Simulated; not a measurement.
# Sr interstitial in Sr₂SnO₄: how the atoms around it move

A Sr interstitial in Sr₂SnO₄, a crystal with space group I4/mmm: charge state +1, in a supercell of 57 atoms whose total spin moment was set to 1 μB. The atoms were relaxed with PBEsol.

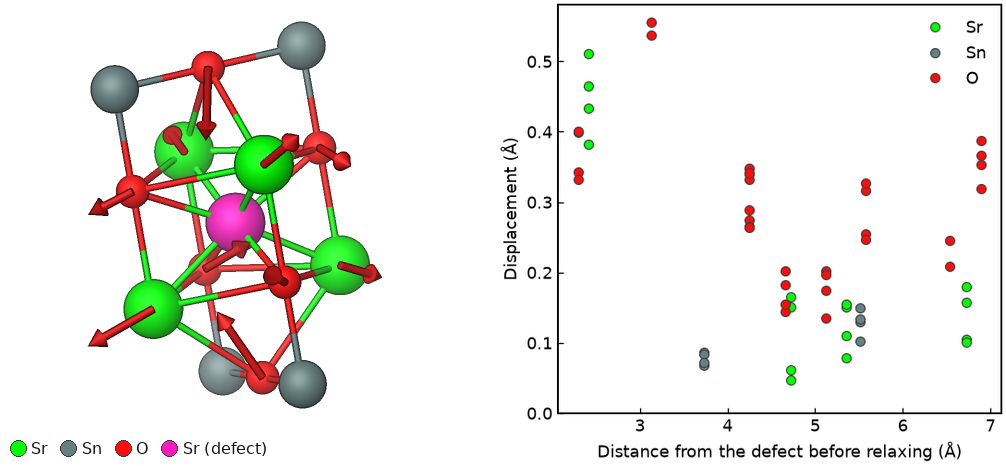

Left: the surroundings of the defect before relaxing, with arrows 3 times as long as the displacements. Right: how far each other atom moves.

The nearest neighbours of the Sr atom are four O and four Sr. Their distance from it grows from 2.35 to 2.62 Å on average. Two O from farther out come as near as that, 2.64 Å away. Sr itself leaves the site's centre by 0.11 Å. The largest displacement of another atom is 0.56 Å; beyond 4.1 Å, half the shortest distance between a defect and its periodic image, no atom moves by more than 0.39 Å.

The run (relaxation of atoms, PBEsol, spin-polarised, Sr17Sn8O32, 57 atoms, charge +1, k-mesh 1×1×1, cutoff 420 eV) took 2.6 min on 4 threads of Arm Neoverse V2, shared host.
